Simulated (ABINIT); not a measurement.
# BN (R3m): G0W0 in ABINIT against the exchange cutoff

Aim: move the exchange cutoff of a G0W0 run on BN (R3m) over a wide range.

Main program and level: ABINIT 10.8.3; LDA and many-body steps on it, plane waves.

### Step 1. Set-up

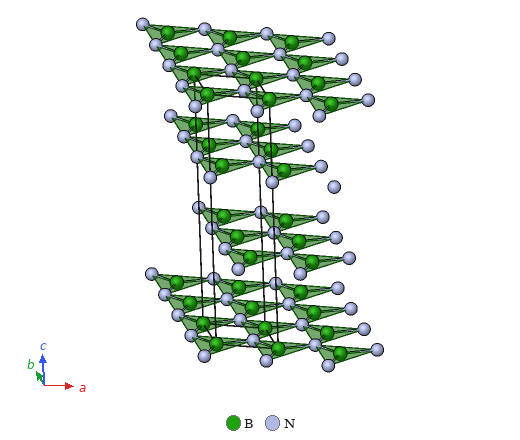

The starting structure, seen slightly off an axis (boron green, nitrogen light blue). 2×3×1 cells are drawn. This picture shows the conventional cell, with its axes. Bonds to atoms that aren't drawn are left out. Some periodic images of atoms are drawn too.

The cell and positions are those that the Materials Project relaxed with its own functionals (PBE, PBE+U or r2SCAN), kept fixed. This is not the form that BN usually takes at ambient conditions.

### Step 2. Screening, 6×6×6 mesh, 12 bands, screening to 106.1 eV

This step: ABINIT 10.8.3; RPA screening on LDA, plane waves, norm-conserving pseudopotentials.

The RPA dielectric matrix is built and inverted for each q.

run.abi

```
acell 3*1.0 Angstrom
rprim 
  1.251121783212 0.722335498301 3.372934403305
  -1.251121783212 0.722335498301 3.372934403305
  -0.000000000000 -1.444670996678 3.372934403289
ntypat 2
znucl 5 7
natom 2
typat 1 2
xred 
  0.999671200000 0.999671200000 0.999671200000
  0.332761800000 0.332761800000 0.332761800000
pp_dirpath "pseudos"
pseudos "B.upf, N.upf"
ecut 36
ngkpt 6 6 6
nshiftk 1
shiftk 0 0 0
kptopt 1
chksymbreak 0
istwfk *1
occopt 1
irdwfk 1
optdriver 3
nband 12
ecuteps 3.9
inclvkb 2
awtr 1
symchi 1
indata_prefix "in"
outdata_prefix "out"
tmpdata_prefix "tmp"
```

Launch:

```console
$ OMP_NUM_THREADS=1 mpirun -n 4 abinit run.abi > log
```

Output:

```text
.Version 10.8.3 of ABINIT. v10.8.2 released Aug 2026.

 Symmetries : space group R3 m (#160); Bravais hR (rhombohedral)
[... echo of the input left out ...]
== DATASET  1 ==================================================================
-   mpi_nproc: 4, omp_nthreads: 1 (-1 if OMP is not activated)

--- !DatasetInfo
iteration_state: {dtset: 1, }
dimensions: {natom: 2, nkpt: 32, mband: 12, nsppol: 1, nspinor: 1, nspden: 1, mpw: 1289, }
cutoff_energies: {ecut:  36.0, pawecutdg:  -1.0, }
electrons: {nelect:   8.00000000E+00, charge:   0.00000000E+00, occopt:   1.00000000E+00, tsmear:   1.00000000E-02, }

 SCREENING: Calculation of the susceptibility and dielectric matrices

 Based on a program developped by R.W. Godby, V. Olevano, G. Onida, and L. Reining.
 Incorporated in ABINIT by V. Olevano, G.-M. Rignanese, and M. Torrent.
.Using double precision arithmetic ; gwpc =  8

[... cell and pseudopotentials left out ...]
--------------------------------------------------------------------------------

 ==== K-mesh for the wavefunctions ====
 Number of points in the irreducible wedge :    32
[... list of points left out ...]
 Together with  6 symmetry operations and time-reversal symmetry
 yields   216 points in the full Brillouin Zone.

 ==== Q-mesh for the screening function ====
 Number of points in the irreducible wedge :    32
[... list of points left out ...]
 Together with  6 symmetry operations and time-reversal symmetry
 yields   216 points in the full Brillouin Zone.

 setmesh: FFT mesh size selected  =    25x   25x   25
          total number of points  =        15625

 vcoul_init : cutoff-mode = AUXILIARY_FUNCTION
 q-points for optical limit:   1
     1)      0.000010    0.000020    0.000030

- screening: taking advantage of time-reversal symmetry
- Maximum band index for partially occupied states nbvw = 4
- Remaining bands to be divided among processors   nbcw = 8
- Number of bands treated by each node ~2

 Number of electrons calculated from density =    8.0000; Expected =    8.0000
 average of density, n =  0.064818
 r_s =    1.5443
 omega_plasma =   24.5586 [eV]

 calculating chi0 at frequencies [eV] :
  1    0.000000E+00    0.000000E+00
  2    0.000000E+00    2.455859E+01

--------------------------------------------------------------------------------
  q-point number  1        q = ( 0.000000, 0.000000, 0.000000) [r.l.u.]
--------------------------------------------------------------------------------
[... chi0 elements left out ...]
 For q-point:  0.000010 0.000020 0.000030
  dielectric constant =   3.8717
  dielectric constant without local fields =   4.1622

  Average fulfillment of the sum rule on Im[epsilon] for q-point    1 :     23.58  [%]
[... wings left out ...]
  q-point number  2        q = ( 0.166667, 0.000000, 0.000000) [r.l.u.]
--------------------------------------------------------------------------------
[... chi0 elements left out ...]
  Average fulfillment of the sum rule on Im[epsilon] for q-point    2 :     67.40  [%]

 [... 30 further q-points ...]
```

It took 6.4 s on 4 MPI ranks of Arm Neoverse V2, shared host; peak memory 0.49 GiB.

This step gave:

* ε∞ with local fields, on this mesh, along the program's q direction: 3.872
* the same without local fields: 4.162
* plasma frequency: 24.56 eV
* plane waves in the screening matrix: 41

Local fields lower ε∞ by 7 %.

### Step 3. 3.6 Ha

This step: G0W0 on LDA, plane waves, norm-conserving pseudopotentials.

run.abi: that of step 2 with these lines changed.

```diff
@@ -23,8 +23,19 @@
 irdwfk 1
-optdriver 3
+optdriver 4
 nband 12
+gwcalctyp 0
+ecutsigx 3.6
+symsigma 1
+nkptgw 3
+kptgw 
+  -0.3333333333 0.3333333333 0.0000000000
+  0.5000000000 0.5000000000 0.0000000000
+  0.0000000000 0.0000000000 0.0000000000
+bdgw 
+  3 6
+  3 6
+  3 7
 ecuteps 3.9
-inclvkb 2
-awtr 1
-symchi 1
+irdscr 1
+ppmodel 1
 indata_prefix "in"
```

Output:

```text
.Version 10.8.3 of ABINIT. v10.8.2 released Aug 2026.

 Symmetries : space group R3 m (#160); Bravais hR (rhombohedral)
[... echo of the input left out ...]
== DATASET  1 ==================================================================
-   mpi_nproc: 4, omp_nthreads: 1 (-1 if OMP is not activated)

--- !DatasetInfo
iteration_state: {dtset: 1, }
dimensions: {natom: 2, nkpt: 32, mband: 12, nsppol: 1, nspinor: 1, nspden: 1, mpw: 1289, }
cutoff_energies: {ecut:  36.0, pawecutdg:  -1.0, }
electrons: {nelect:   8.00000000E+00, charge:   0.00000000E+00, occopt:   1.00000000E+00, tsmear:   1.00000000E-02, }

 SIGMA: Calculation of the GW corrections

 Based on a program developped by R.W. Godby, V. Olevano, G. Onida, and L. Reining.
 Incorporated in ABINIT by V. Olevano, G.-M. Rignanese, and M. Torrent.
.Using double precision arithmetic ; gwpc =  8

[... cell and pseudopotentials left out ...]
--------------------------------------------------------------------------------

 ==== K-mesh for the wavefunctions ====
 Number of points in the irreducible wedge :    32
[... list of points left out ...]
 Together with  6 symmetry operations and time-reversal symmetry
 yields   216 points in the full Brillouin Zone.

 ==== Q-mesh for screening function ====
 Number of points in the irreducible wedge :    32
[... list of points left out ...]
 Together with  6 symmetry operations and time-reversal symmetry
 yields   216 points in the full Brillouin Zone.

 vcoul_init : cutoff-mode = AUXILIARY_FUNCTION
 q-points for optical limit:   1
     1)      0.000010    0.000020    0.000030
 setmesh: FFT mesh size selected  =    25x   25x   25
          total number of points  =        15625

 Number of electrons calculated from density =    8.0000; Expected =    8.0000
 average of density, n =  0.064818
 r_s =    1.5443
 omega_plasma =   24.5586 [eV]

 === KS Band Gaps ===
  >>>> For spin  1
   Minimum direct gap =   4.5877 [eV], located at k-point      :  -0.3333  0.3333  0.0000
   Fundamental gap    =   4.1319 [eV], Top of valence bands at :  -0.3333  0.3333  0.0000
                                       Bottom of conduction at :   0.5000  0.5000  0.0000
 SIGMA fundamental parameters:
 PLASMON POLE MODEL  1
 number of plane-waves for SigmaX                   35
 number of plane-waves for SigmaC and W             35
 number of plane-waves for wavefunctions          1259
 number of bands                                    12
 number of independent spin polarizations            1
 number of spinorial components                      1
 number of k-points in IBZ                          32
 number of q-points in IBZ                          32
 number of symmetry operations                       6
 number of k-points in BZ                          216
 number of q-points in BZ                          216
 number of frequencies for dSigma/dE                 9
 frequency step for dSigma/dE [eV]                0.25
 number of omega for Sigma on real axis              0
 max omega for Sigma on real axis  [eV]           0.00
 zcut for avoiding poles [eV]                     0.10

 EPSILON^-1 parameters (SCR file):
 dimension of the eps^-1 matrix on file             41
 dimension of the eps^-1 matrix used                35
 number of plane-waves for wavefunctions          1259
 number of bands                                    12
 number of q-points in IBZ                          32
 number of frequencies                               2
 number of real frequencies                          1
 number of imag frequencies                          1

 matrix elements of self-energy operator (all in [eV])

 Perturbative Calculation

--- !SelfEnergy_ee
iteration_state: {dtset: 1, }
kpoint     : [  -0.333,    0.333,    0.000, ]
spin       : 1
KS_gap     :    4.588
QP_gap     :    5.408
Delta_QP_KS:    0.820
data: !SigmaeeData |
     Band     E0 <VxcDFT>   SigX SigC(E0)      Z dSigC/dE  Sig(E)    E-E0       E
        3  -4.648 -15.963 -21.730   5.256   0.776  -0.288 -16.360  -0.397  -5.045
        4   2.395 -16.410 -18.255   3.323   0.808  -0.238 -15.216   1.193   3.588
        5   6.983 -11.164  -5.356  -3.389   0.832  -0.201  -9.150   2.013   8.996
        6  14.468  -9.591  -3.303  -3.694   0.840  -0.190  -7.411   2.180  16.648

--- !SelfEnergy_ee
iteration_state: {dtset: 1, }
kpoint     : [   0.500,    0.500,    0.000, ]
spin       : 1
KS_gap     :    5.326
QP_gap     :    6.593
Delta_QP_KS:    1.268
data: !SigmaeeData |
     Band     E0 <VxcDFT>   SigX SigC(E0)      Z dSigC/dE  Sig(E)    E-E0       E
        3  -1.762 -17.243 -21.271   4.754   0.797  -0.255 -16.665   0.578  -1.184
        4   1.201 -15.176 -17.729   3.421   0.806  -0.241 -14.477   0.699   1.900
[...]
--- !SelfEnergy_ee
iteration_state: {dtset: 1, }
kpoint     : [   0.000,    0.000,    0.000, ]
spin       : 1
KS_gap     :    6.183
QP_gap     :    6.532
Delta_QP_KS:    0.349
data: !SigmaeeData |
     Band     E0 <VxcDFT>   SigX SigC(E0)      Z dSigC/dE  Sig(E)    E-E0       E
[...]
5   7.279  -8.999  -3.873  -3.286   0.854  -0.171  -7.427   1.573   8.852
        6  14.067 -14.384  -6.389  -3.526   0.838  -0.193 -10.637   3.747  17.814
        7  14.067 -14.384  -6.389  -3.526   0.838  -0.193 -10.637   3.747  17.814

== END DATASET(S) ==============================================================
================================================================================

 -outvars: echo values of variables after computation  --------
           etotal      0.0000000000E+00
            nband          12
             nkpt          32
          spgroup         160
 [... the other variables as echoed above ...]

 Calculation completed.
```

The job ended after 2.1 s (4 MPI ranks; peak memory 0.1 GiB; 8.2 s of CPU time).

Numbers from this step:

```
G0W0 gap on the points computed              : 4.905 eV
starting gap on the mesh                     : 4.132 eV
k of the valence top                         : -0.3333, 0.3333, 0
k of the conduction bottom                   : 0.5, 0.5, 0
Z at the valence top                         : 0.808
Z at the conduction bottom                   : 0.84
least direct G0W0 gap on the computed points : 5.408 eV
```

### Step 4. 7.2 Ha

run.abi: that of step 3 with these lines changed.

```diff
@@ -26,3 +26,3 @@
 gwcalctyp 0
-ecutsigx 3.6
+ecutsigx 7.2
 symsigma 1
```

Output:

```text
.Version 10.8.3 of ABINIT. v10.8.2 released Aug 2026.

 Symmetries : space group R3 m (#160); Bravais hR (rhombohedral)
[... echo of the input left out ...]
== DATASET  1 ==================================================================
-   mpi_nproc: 4, omp_nthreads: 1 (-1 if OMP is not activated)

--- !DatasetInfo
iteration_state: {dtset: 1, }
dimensions: {natom: 2, nkpt: 32, mband: 12, nsppol: 1, nspinor: 1, nspden: 1, mpw: 1289, }
cutoff_energies: {ecut:  36.0, pawecutdg:  -1.0, }
electrons: {nelect:   8.00000000E+00, charge:   0.00000000E+00, occopt:   1.00000000E+00, tsmear:   1.00000000E-02, }

 SIGMA: Calculation of the GW corrections

 Based on a program developped by R.W. Godby, V. Olevano, G. Onida, and L. Reining.
 Incorporated in ABINIT by V. Olevano, G.-M. Rignanese, and M. Torrent.
.Using double precision arithmetic ; gwpc =  8

[... cell and pseudopotentials left out ...]
--------------------------------------------------------------------------------

 ==== K-mesh for the wavefunctions ====
 Number of points in the irreducible wedge :    32
[... list of points left out ...]
 Together with  6 symmetry operations and time-reversal symmetry
 yields   216 points in the full Brillouin Zone.

 ==== Q-mesh for screening function ====
 Number of points in the irreducible wedge :    32
[... list of points left out ...]
 Together with  6 symmetry operations and time-reversal symmetry
 yields   216 points in the full Brillouin Zone.

 vcoul_init : cutoff-mode = AUXILIARY_FUNCTION
 q-points for optical limit:   1
     1)      0.000010    0.000020    0.000030
 setmesh: FFT mesh size selected  =    27x   27x   27
          total number of points  =        19683

 Number of electrons calculated from density =    8.0000; Expected =    8.0000
[...]
number of plane-waves for wavefunctions          1259
 number of bands                                    12
 number of q-points in IBZ                          32
 number of frequencies                               2
 number of real frequencies                          1
 number of imag frequencies                          1

 matrix elements of self-energy operator (all in [eV])

 Perturbative Calculation

--- !SelfEnergy_ee
iteration_state: {dtset: 1, }
kpoint     : [  -0.333,    0.333,    0.000, ]
spin       : 1
KS_gap     :    4.588
QP_gap     :    6.120
Delta_QP_KS:    1.532
data: !SigmaeeData |
     Band     E0 <VxcDFT>   SigX SigC(E0)      Z dSigC/dE  Sig(E)    E-E0       E
        3  -4.648 -15.963 -22.546   5.268   0.775  -0.290 -16.982  -1.019  -5.667
        4   2.395 -16.410 -19.452   3.332   0.807  -0.239 -16.176   0.234   2.629
        5   6.983 -11.164  -5.650  -3.391   0.832  -0.202  -9.398   1.766   8.749
[...]
--- !SelfEnergy_ee
iteration_state: {dtset: 1, }
kpoint     : [   0.500,    0.500,    0.000, ]
spin       : 1
KS_gap     :    5.326
QP_gap     :    7.082
Delta_QP_KS:    1.757
data: !SigmaeeData |
     Band     E0 <VxcDFT>   SigX SigC(E0)      Z dSigC/dE  Sig(E)    E-E0       E
[...]
--- !SelfEnergy_ee
iteration_state: {dtset: 1, }
kpoint     : [   0.000,    0.000,    0.000, ]
spin       : 1
KS_gap     :    6.183
QP_gap     :    7.370
Delta_QP_KS:    1.187
data: !SigmaeeData |
     Band     E0 <VxcDFT>   SigX SigC(E0)      Z dSigC/dE  Sig(E)    E-E0       E
[...]
6  14.067 -14.384  -7.205  -3.529   0.838  -0.193 -11.325   3.059  17.126
        7  14.067 -14.384  -7.205  -3.529   0.838  -0.193 -11.325   3.059  17.126

== END DATASET(S) ==============================================================
================================================================================

 -outvars: echo values of variables after computation  --------
           etotal      0.0000000000E+00
            nband          12
             nkpt          32
          spgroup         160
 [... the other variables as echoed above ...]

 Calculation completed.
```

Elapsed: 2.3 s, on 4 MPI ranks; peak memory 0.12 GiB; 8.8 s of CPU time.

Numbers from this step:

```yaml
g0w0_gap_on_the_points_computed: 5.58 eV
starting_gap_on_the_mesh: 4.132 eV
k_of_the_valence_top: -0.3333, 0.3333, 0
k_of_the_conduction_bottom: 0.5, 0.5, 0
z_at_the_valence_top: 0.807
z_at_the_conduction_bottom: 0.839
least_direct_g0w0_gap_on_the_computed_points: 6.120 eV
```

(Part 1 of 2 ends here.)

[Paths, hosts, dates, memory and timing lines, banners, echoed tables and standing remarks are left out of the program output.]

[Logs are printed without paths, hosts, clocks, repeated set-up lines and the standing remarks that a program may print on its own settings, such as how far it seeks lower states.]

[Runs of the session that timed out or met a known fault of the program may be left out.]

[Hosts, paths, dates, database ids (printed as entryN), source tags and the programs' standing remarks are cut or masked in the printed files.]

[G0W0 gaps are taken among the corrected bands and points alone; a level outside them can change the order at an edge.]

[Where the unnamed code stands beside ABINIT at settings called matched, ABINIT's density can come from a denser mesh and the files from another edition; pairs whose starting gaps differed by over 0.03 eV were left out, so agreement reads better than it is.]
